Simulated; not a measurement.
# Relaxation around Zn on the Cd site in Cd₂P₃I

Zn on the Cd site in Cd₂P₃I, a crystal with space group C2/c: charge state +1, in a supercell of 24 atoms whose total spin moment was set to 1 μB. The atoms were relaxed with PBEsol.

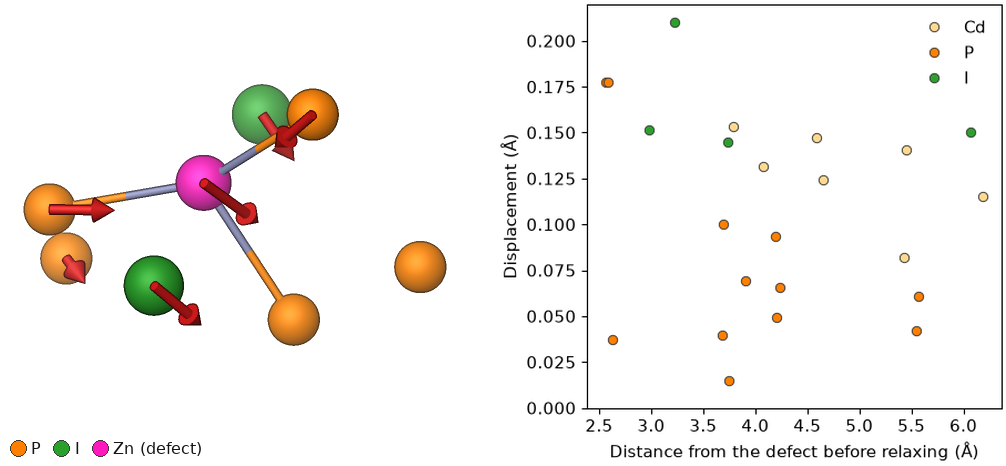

Left: the surroundings of the defect before relaxing, with arrows 6 times as long as the displacements. Right: how far each other atom moves.

The nearest neighbours of the Zn atom are three P. Their distance from it shrinks from 2.59 to 2.46 Å on average. Zn itself leaves the site's centre by 0.26 Å. The largest displacement of another atom is 0.21 Å; beyond 3.7 Å, half the shortest distance between a defect and its periodic image, no atom moves by more than 0.16 Å.

Run time: 37 s on 8 threads of Arm Neoverse V1, shared host (relaxation of atoms, PBEsol, spin-polarised, ZnCd7P12I4, 24 atoms, charge +1, k-mesh 1×1×1, cutoff 420 eV).
